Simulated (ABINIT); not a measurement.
# Beyond one shot: BaF2 (Frankdicksonite)

Aim: iterate the self-energy on BaF2 (Frankdicksonite) and follow the gap from cycle to cycle.

Method: LDA and many-body steps on it, plane waves, in ABINIT 10.8.3.

## 1. The structure

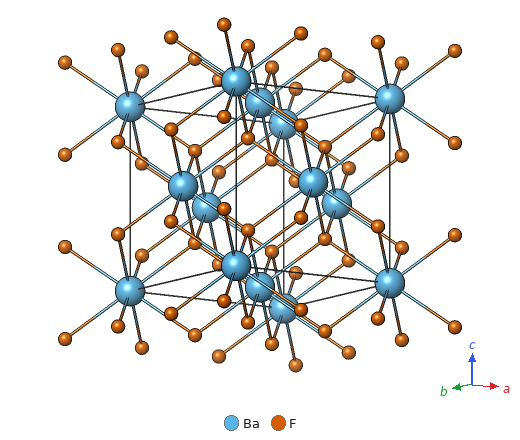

The cell as given, from a free direction (barium blue, fluorine orange). This picture shows the conventional cell, with its axes. Some periodic images of atoms are drawn too.

The cell and positions come from the Crystallography Open Database and are kept as given unless a step says otherwise. Spin-orbit coupling is left out unless a step names it.

## 2. Empty states on the mesh, 4×4×4 mesh, 73 bands

This step: ABINIT 10.8.3; DFT, LDA, plane waves, norm-conserving pseudopotentials.

The sums over transitions need many empty states on a uniform mesh; this step solves for them.

Contents of run.abi:

```
acell 3*1.0 Angstrom
rprim 
  0.000000000000 3.100050000000 3.100050000000
  3.100050000000 0.000000000000 3.100050000000
  3.100050000000 3.100050000000 0.000000000000
ntypat 2
znucl 56 9
natom 3
typat 1 2 2
xred 
  0.000000000000 0.000000000000 0.000000000000
  0.250000000000 0.250000000000 0.250000000000
  0.750000000000 0.750000000000 0.750000000000
pp_dirpath "pseudos"
pseudos "Ba.upf, F.upf"
ecut 36
ngkpt 4 4 4
nshiftk 1
shiftk 0 0 0
kptopt 1
chksymbreak 0
iscf -2
irdden 1
istwfk *1
nband 73
nbdbuf 6
tolwfr 1e-09
nstep 60
prtvol 0
indata_prefix "in"
outdata_prefix "out"
tmpdata_prefix "tmp"
```

Run with:

```
$ OMP_NUM_THREADS=1 mpirun -n 4 abinit run.abi > log
```

Numbers of over 12 decimals in the logs are rounded to 6 here.

The program printed:

```text
.Version 10.8.3 of ABINIT. v10.8.2 released Aug 2026.

 Symmetries : space group Fm -3 m (#225); Bravais cF (face-center cubic)
[... echo of the input left out ...]
== DATASET  1 ==================================================================
-   mpi_nproc: 4, omp_nthreads: 1 (-1 if OMP is not activated)

--- !DatasetInfo
iteration_state: {dtset: 1, }
dimensions: {natom: 3, nkpt: 8, mband: 73, nsppol: 1, nspinor: 1, nspden: 1, mpw: 4184, }
cutoff_energies: {ecut:  36.0, pawecutdg:  -1.0, }
[...]
1.55347    1.55347    1.55347    1.77544    1.77544    1.77544    1.89242    1.89242
   1.89242    2.06329    2.06329    2.06510    2.06510    2.06510    2.07341    2.07341
   2.07341
 prteigrs : prtvol=0 or 1, do not print more k-points.

== END DATASET(S) ==============================================================
================================================================================

 -outvars: echo values of variables after computation  --------
            nband          73
             nkpt           8
          spgroup         225
 [... the other variables as echoed above ...]

 Calculation completed.
```

Elapsed: 13 s, on 4 MPI ranks of Arm Neoverse V2, shared host; peak memory 0.31 GiB; 54 s of CPU time.

Numbers from this step:

| Quantity | Value |
| --- | --- |
| gap | 6.433 eV |
| k of the valence top | -0.25, 0.25, 0 |
| k of the conduction bottom | 0, 0, 0 |
| least direct gap | 6.526 eV |
| k points computed | 8 |
| lowest point of the top converged band, above the valence top | 51.0790 eV |

On this mesh the gap is 6.433 eV.

The density comes from a self-consistent run that is not shown.

## 3. Screening, 4×4×4 mesh, 67 bands, screening to 106.1 eV

The RPA dielectric matrix is built and inverted for each q.

This step: RPA screening on LDA, plane waves, norm-conserving pseudopotentials.

Edit run.abi of step 2 so:

```diff
@@ -21,10 +21,11 @@
 chksymbreak 0
-iscf -2
-irdden 1
 istwfk *1
-nband 73
-nbdbuf 6
-tolwfr 1e-09
-nstep 60
-prtvol 0
+occopt 1
+irdwfk 1
+optdriver 3
+nband 67
+ecuteps 3.9
+inclvkb 2
+awtr 1
+symchi 1
 indata_prefix "in"
```

The program printed:

```text
.Version 10.8.3 of ABINIT. v10.8.2 released Aug 2026.

 Symmetries : space group Fm -3 m (#225); Bravais cF (face-center cubic)
[... echo of the input left out ...]
== DATASET  1 ==================================================================
-   mpi_nproc: 4, omp_nthreads: 1 (-1 if OMP is not activated)

--- !DatasetInfo
iteration_state: {dtset: 1, }
dimensions: {natom: 3, nkpt: 8, mband: 67, nsppol: 1, nspinor: 1, nspden: 1, mpw: 4184, }
cutoff_energies: {ecut:  36.0, pawecutdg:  -1.0, }
electrons: {nelect:   2.40000000E+01, charge:   0.00000000E+00, occopt:   1.00000000E+00, tsmear:   1.00000000E-02, }

 SCREENING: Calculation of the susceptibility and dielectric matrices

 Based on a program developped by R.W. Godby, V. Olevano, G. Onida, and L. Reining.
 Incorporated in ABINIT by V. Olevano, G.-M. Rignanese, and M. Torrent.
.Using double precision arithmetic ; gwpc =  8

[... cell and pseudopotentials left out ...]
--------------------------------------------------------------------------------

 ==== K-mesh for the wavefunctions ====
 Number of points in the irreducible wedge :     8
[... list of points left out ...]
 Together with 48 symmetry operations and time-reversal symmetry
 yields    64 points in the full Brillouin Zone.

 ==== Q-mesh for the screening function ====
 Number of points in the irreducible wedge :     8
[... list of points left out ...]
 Together with 48 symmetry operations and time-reversal symmetry
 yields    64 points in the full Brillouin Zone.

 setmesh: FFT mesh size selected  =    30x   30x   30
          total number of points  =        27000

 vcoul_init : cutoff-mode = AUXILIARY_FUNCTION
 q-points for optical limit:   1
     1)      0.000010    0.000020    0.000030

- screening: taking advantage of time-reversal symmetry
- Maximum band index for partially occupied states nbvw = 12
- Remaining bands to be divided among processors   nbcw = 55
- Number of bands treated by each node ~13

 Number of electrons calculated from density =   24.0000; Expected =   24.0000
 average of density, n =  0.059687
 r_s =    1.5874
 omega_plasma =   23.5665 [eV]

 calculating chi0 at frequencies [eV] :
  1    0.000000E+00    0.000000E+00
  2    0.000000E+00    2.356649E+01

--------------------------------------------------------------------------------
  q-point number  1        q = ( 0.000000, 0.000000, 0.000000) [r.l.u.]
--------------------------------------------------------------------------------
[... chi0 elements left out ...]
 For q-point:  0.000010 0.000020 0.000030
  dielectric constant =   2.3053
  dielectric constant without local fields =   2.5649

  Average fulfillment of the sum rule on Im[epsilon] for q-point    1 :     52.78  [%]
[... wings left out ...]
  q-point number  2        q = ( 0.250000, 0.000000, 0.000000) [r.l.u.]
--------------------------------------------------------------------------------
[... chi0 elements left out ...]
  Average fulfillment of the sum rule on Im[epsilon] for q-point    2 :     67.39  [%]

 [... 6 further q-points ...]
```

The job ended after 14 s (4 MPI ranks; peak memory 0.78 GiB).

This step gave:

```
ε∞ with local fields, on this mesh, along the program's q direction : 2.305
the same without local fields                                       : 2.565
plasma frequency                                                    : 23.57 eV
plane waves in the screening matrix                                 : 169
```

Local fields lower ε∞ by 10 %.

## 4. G0W0

The self-energy is evaluated for the states that the input lists, and the levels follow from it, in one-shot runs by the linearised quasiparticle equation.

This step: G0W0 on LDA, plane waves, norm-conserving pseudopotentials.

Edit run.abi of step 3 so:

```diff
@@ -24,8 +24,17 @@
 irdwfk 1
-optdriver 3
+optdriver 4
 nband 67
+gwcalctyp 0
+ecutsigx 36
+symsigma 1
+nkptgw 2
+kptgw 
+  -0.2500000000 0.2500000000 0.0000000000
+  0.0000000000 0.0000000000 0.0000000000
+bdgw 
+  11 14
+  10 15
 ecuteps 3.9
-inclvkb 2
-awtr 1
-symchi 1
+irdscr 1
+ppmodel 1
 indata_prefix "in"
```

The program printed:

```text
.Version 10.8.3 of ABINIT. v10.8.2 released Aug 2026.

 Symmetries : space group Fm -3 m (#225); Bravais cF (face-center cubic)
[... echo of the input left out ...]
== DATASET  1 ==================================================================
-   mpi_nproc: 4, omp_nthreads: 1 (-1 if OMP is not activated)

--- !DatasetInfo
iteration_state: {dtset: 1, }
dimensions: {natom: 3, nkpt: 8, mband: 67, nsppol: 1, nspinor: 1, nspden: 1, mpw: 4184, }
cutoff_energies: {ecut:  36.0, pawecutdg:  -1.0, }
electrons: {nelect:   2.40000000E+01, charge:   0.00000000E+00, occopt:   1.00000000E+00, tsmear:   1.00000000E-02, }

 SIGMA: Calculation of the GW corrections

 Based on a program developped by R.W. Godby, V. Olevano, G. Onida, and L. Reining.
 Incorporated in ABINIT by V. Olevano, G.-M. Rignanese, and M. Torrent.
.Using double precision arithmetic ; gwpc =  8

[... cell and pseudopotentials left out ...]
--------------------------------------------------------------------------------

 ==== K-mesh for the wavefunctions ====
 Number of points in the irreducible wedge :     8
[... list of points left out ...]
 Together with 48 symmetry operations and time-reversal symmetry
 yields    64 points in the full Brillouin Zone.

 ==== Q-mesh for screening function ====
 Number of points in the irreducible wedge :     8
[... list of points left out ...]
 Together with 48 symmetry operations and time-reversal symmetry
 yields    64 points in the full Brillouin Zone.

 vcoul_init : cutoff-mode = AUXILIARY_FUNCTION
 q-points for optical limit:   1
     1)      0.000010    0.000020    0.000030
 setmesh: FFT mesh size selected  =    45x   45x   45
          total number of points  =        91125

 Number of electrons calculated from density =   24.0000; Expected =   24.0000
 average of density, n =  0.059687
 r_s =    1.5874
 omega_plasma =   23.5665 [eV]

 === KS Band Gaps ===
  >>>> For spin  1
   Minimum direct gap =   6.5262 [eV], located at k-point      :   0.0000  0.0000  0.0000
   Fundamental gap    =   6.4328 [eV], Top of valence bands at :  -0.2500  0.2500  0.0000
                                       Bottom of conduction at :   0.0000  0.0000  0.0000
 SIGMA fundamental parameters:
 PLASMON POLE MODEL  1
 number of plane-waves for SigmaX                 4111
 number of plane-waves for SigmaC and W            169
 number of plane-waves for wavefunctions          4111
 number of bands                                    67
 number of independent spin polarizations            1
 number of spinorial components                      1
 number of k-points in IBZ                           8
 number of q-points in IBZ                           8
 number of symmetry operations                      48
 number of k-points in BZ                           64
 number of q-points in BZ                           64
 number of frequencies for dSigma/dE                 9
 frequency step for dSigma/dE [eV]                0.25
 number of omega for Sigma on real axis              0
 max omega for Sigma on real axis  [eV]           0.00
 zcut for avoiding poles [eV]                     0.10

 EPSILON^-1 parameters (SCR file):
 dimension of the eps^-1 matrix on file            169
 dimension of the eps^-1 matrix used               169
 number of plane-waves for wavefunctions          4111
 number of bands                                    67
 number of q-points in IBZ                           8
 number of frequencies                               2
 number of real frequencies                          1
 number of imag frequencies                          1

 matrix elements of self-energy operator (all in [eV])

 Perturbative Calculation

--- !SelfEnergy_ee
iteration_state: {dtset: 1, }
kpoint     : [  -0.250,    0.250,    0.000, ]
spin       : 1
KS_gap     :    7.952
QP_gap     :   11.347
Delta_QP_KS:    3.394
data: !SigmaeeData |
     Band     E0 <VxcDFT>   SigX SigC(E0)      Z dSigC/dE  Sig(E)    E-E0       E
       11   0.027 -20.900 -28.314   5.099   0.796  -0.257 -22.742  -1.842  -1.816
       12   0.362 -21.879 -29.440   5.295   0.793  -0.262 -23.675  -1.796  -1.434
       13   8.314  -9.179  -4.586  -2.777   0.880  -0.136  -7.580   1.598   9.913
       14   9.478 -10.695  -5.439  -2.981   0.872  -0.147  -8.711   1.984  11.462

--- !SelfEnergy_ee
iteration_state: {dtset: 1, }
kpoint     : [   0.000,    0.000,    0.000, ]
spin       : 1
KS_gap     :    6.526
QP_gap     :    9.751
Delta_QP_KS:    3.225
data: !SigmaeeData |
     Band     E0 <VxcDFT>   SigX SigC(E0)      Z dSigC/dE  Sig(E)    E-E0       E
       10   0.269 -21.697 -29.313   5.323   0.792  -0.263 -23.513  -1.816  -1.548
       11   0.269 -21.697 -29.313   5.323   0.792  -0.263 -23.513  -1.816  -1.548
       12   0.269 -21.697 -29.313   5.323   0.792  -0.263 -23.513  -1.816  -1.548
       13   6.795  -8.260  -3.797  -2.878   0.889  -0.125  -6.851   1.409   8.203
       14   9.513 -10.139  -4.705  -3.137   0.877  -0.140  -8.124   2.015  11.528
       15   9.513 -10.139  -4.705  -3.137   0.877  -0.140  -8.124   2.015  11.528

== END DATASET(S) ==============================================================
================================================================================

 -outvars: echo values of variables after computation  --------
           etotal      0.0000000000E+00
            nband          67
             nkpt           8
          spgroup         225
 [... the other variables as echoed above ...]

 Calculation completed.
```

Wall time 6.1 s (4 MPI ranks); peak memory 0.7 GiB; 24 s of CPU time.

This step gave:

```yaml
g0w0_gap_on_the_points_computed: 9.637 eV
starting_gap_on_the_mesh: 6.433 eV
k_of_the_valence_top: -0.25, 0.25, 0
k_of_the_conduction_bottom: 0, 0, 0
z_at_the_valence_top: 0.793
z_at_the_conduction_bottom: 0.889
least_direct_g0w0_gap_on_the_computed_points: 9.751 eV
```

The gap on the mesh goes from 6.43 eV to 9.64 eV, a correction of +3.20 eV.

## 5. evGW0, cycle 1

This step: evGW0 on LDA, plane waves, norm-conserving pseudopotentials.

Edit run.abi of step 4 so:

```diff
@@ -26,12 +26,24 @@
 nband 67
-gwcalctyp 0
+gwcalctyp 10
 ecutsigx 36
 symsigma 1
-nkptgw 2
+nkptgw 8
 kptgw 
+  0.0000000000 0.0000000000 0.0000000000
+  0.2500000000 0.0000000000 0.0000000000
+  0.5000000000 0.0000000000 0.0000000000
+  0.2500000000 0.2500000000 0.0000000000
+  0.5000000000 0.2500000000 0.0000000000
   -0.2500000000 0.2500000000 0.0000000000
-  0.0000000000 0.0000000000 0.0000000000
+  0.5000000000 0.5000000000 0.0000000000
+  -0.2500000000 0.5000000000 0.2500000000
 bdgw 
-  11 14
-  10 15
+  4 18
+  4 18
+  4 18
+  4 18
+  4 18
+  4 18
+  4 18
+  4 18
 ecuteps 3.9
```

The program printed:

```text
.Version 10.8.3 of ABINIT. v10.8.2 released Aug 2026.

 Symmetries : space group Fm -3 m (#225); Bravais cF (face-center cubic)
[... echo of the input left out ...]
== DATASET  1 ==================================================================
-   mpi_nproc: 4, omp_nthreads: 1 (-1 if OMP is not activated)

--- !DatasetInfo
iteration_state: {dtset: 1, }
dimensions: {natom: 3, nkpt: 8, mband: 67, nsppol: 1, nspinor: 1, nspden: 1, mpw: 4184, }
cutoff_energies: {ecut:  36.0, pawecutdg:  -1.0, }
electrons: {nelect:   2.40000000E+01, charge:   0.00000000E+00, occopt:   1.00000000E+00, tsmear:   1.00000000E-02, }

 SIGMA: Calculation of the GW corrections

 Based on a program developped by R.W. Godby, V. Olevano, G. Onida, and L. Reining.
 Incorporated in ABINIT by V. Olevano, G.-M. Rignanese, and M. Torrent.
.Using double precision arithmetic ; gwpc =  8

[... cell and pseudopotentials left out ...]
--------------------------------------------------------------------------------

 ==== K-mesh for the wavefunctions ====
 Number of points in the irreducible wedge :     8
[... list of points left out ...]
 Together with 48 symmetry operations and time-reversal symmetry
 yields    64 points in the full Brillouin Zone.

 ==== Q-mesh for screening function ====
 Number of points in the irreducible wedge :     8
[... list of points left out ...]
 Together with 48 symmetry operations and time-reversal symmetry
 yields    64 points in the full Brillouin Zone.

 vcoul_init : cutoff-mode = AUXILIARY_FUNCTION
 q-points for optical limit:   1
     1)      0.000010    0.000020    0.000030
 setmesh: FFT mesh size selected  =    45x   45x   45
          total number of points  =        91125

 Number of electrons calculated from density =   24.0000; Expected =   24.0000
[...]
spin       : 1
KS_gap     :    7.204
QP_gap     :   10.659
Delta_QP_KS:    3.455
data: !SigmaeeData |
     Band     E_DFT   <VxcDFT>   E(N-1)  <Hhartree>   SigX  SigC[E(N-1)]    Z     dSigC/dE  Sig[E(N)]  DeltaE  E(N)_pert E(N)_diago
[...]
--- !SelfEnergy_ee
iteration_state: {dtset: 1, }
kpoint     : [  -0.250,    0.500,    0.250, ]
spin       : 1
KS_gap     :    7.551
QP_gap     :   11.013
Delta_QP_KS:    3.462
data: !SigmaeeData |
     Band     E_DFT   <VxcDFT>   E(N-1)  <Hhartree>   SigX  SigC[E(N-1)]    Z     dSigC/dE  Sig[E(N)]  DeltaE  E(N)_pert E(N)_diago
[...]
17    12.398   -12.775    12.398    25.173    -6.803    -3.232     0.869    -0.151   -10.395     2.381    14.779    15.139
       18    14.748   -11.840    14.748    26.587    -5.744    -3.379     0.855    -0.169    -9.516     2.324    17.071    17.465

 New Fermi energy :        1.190025E-01 Ha ,    3.238224E+00 eV

 === QP Band Gaps ===
  >>>> For spin  1
   Minimum direct gap =  10.4049 [eV], located at k-point      :   0.0000  0.0000  0.0000
   Fundamental gap    =  10.2837 [eV], Top of valence bands at :  -0.2500  0.2500  0.0000
                                       Bottom of conduction at :   0.0000  0.0000  0.0000

 writing QP data on file : out_QPS

 Convergence of QP corrections
 >>>>> For spin  1 <<<<<
.  kptgw no:  1; Maximum DeltaE = (   1.409  -0.000) for band index: 13
.  kptgw no:  2; Maximum DeltaE = (   1.996   0.000) for band index: 14
.  kptgw no:  3; Maximum DeltaE = (   1.993   0.000) for band index: 14
[...]
.  kptgw no:  7; Maximum DeltaE = (   1.638  -0.000) for band index: 13
.  kptgw no:  8; Maximum DeltaE = (   2.039   0.000) for band index: 14

== END DATASET(S) ==============================================================
================================================================================

 -outvars: echo values of variables after computation  --------
           etotal      0.0000000000E+00
            nband          67
             nkpt           8
          spgroup         225
 [... the other variables as echoed above ...]

 Calculation completed.
```

Wall time 63 s (4 MPI ranks); peak memory 1.4 GiB; 4.2 min of CPU time.

This step gave:

* quasiparticle gap on the mesh: 10.28 eV
* gap of the density functional on the mesh: 6.433 eV
* k of the valence top: -0.25, 0.25, 0
* k of the conduction bottom: 0, 0, 0
* Z at the valence top: 0.793
* Z at the conduction bottom: 0.889
* least direct quasiparticle gap on the computed points: 10.41 eV

Against G0W0 in ABINIT (4×4×4 mesh, 67 bands, screening to 106.1 eV, Godby-Needs plasmon pole), the gap moves by +0.647 eV. This first cycle still uses the starting levels; it takes the full correction, at all points of the mesh, and its linearised value is 9.637 eV.

## 6. evGW0, cycle 2

The corrected levels of the last cycle go back in.

Edit run.abi of step 5 so:

```diff
@@ -51,2 +51,3 @@
 ppmodel 1
+irdqps 1
 indata_prefix "in"
```

The program printed:

```text
.Version 10.8.3 of ABINIT. v10.8.2 released Aug 2026.

 Symmetries : space group Fm -3 m (#225); Bravais cF (face-center cubic)
[... echo of the input left out ...]
== DATASET  1 ==================================================================
-   mpi_nproc: 4, omp_nthreads: 1 (-1 if OMP is not activated)

--- !DatasetInfo
iteration_state: {dtset: 1, }
dimensions: {natom: 3, nkpt: 8, mband: 67, nsppol: 1, nspinor: 1, nspden: 1, mpw: 4184, }
cutoff_energies: {ecut:  36.0, pawecutdg:  -1.0, }
[...]
.  kptgw no:  3; Maximum DeltaE = (  -0.120   0.000) for band index: 14
[...]
.  kptgw no:  7; Maximum DeltaE = (  -0.116   0.000) for band index: 14
.  kptgw no:  8; Maximum DeltaE = (  -0.122   0.000) for band index: 15

== END DATASET(S) ==============================================================
================================================================================

 -outvars: echo values of variables after computation  --------
           etotal      0.0000000000E+00
            nband          67
             nkpt           8
          spgroup         225
 [... the other variables as echoed above ...]

 Calculation completed.
```

Run time: 63 s. Hardware: 4 MPI ranks; peak memory 1.4 GiB.

This step gave:

```
quasiparticle gap on the mesh                         : 10.18 eV
gap of the density functional on the mesh             : 6.433 eV
k of the valence top                                  : -0.25, 0.25, 0
k of the conduction bottom                            : 0, 0, 0
least direct quasiparticle gap on the computed points : 10.30 eV
```

Against the cycle before, the gap moves by −0.103 eV.

[end of part 1 of 3]

[Paths, hosts, dates, memory and timing lines, banners, echoed tables and standing remarks are left out of the program output.]

[Logs are printed without paths, hosts, clocks, repeated set-up lines and the standing remarks that a program may print on its own settings, such as how far it seeks lower states.]

[Runs of the session that timed out or met a known fault of the program may be left out.]

[Hosts, paths, dates, database ids (printed as entryN), source tags and the programs' standing remarks are cut or masked in the printed files.]

[G0W0 gaps are taken among the corrected bands and points alone; a level outside them can change the order at an edge.]

[Where the unnamed code stands beside ABINIT at settings called matched, ABINIT's density can come from a denser mesh and the files from another edition; pairs whose starting gaps differed by over 0.03 eV were left out, so agreement reads better than it is.]
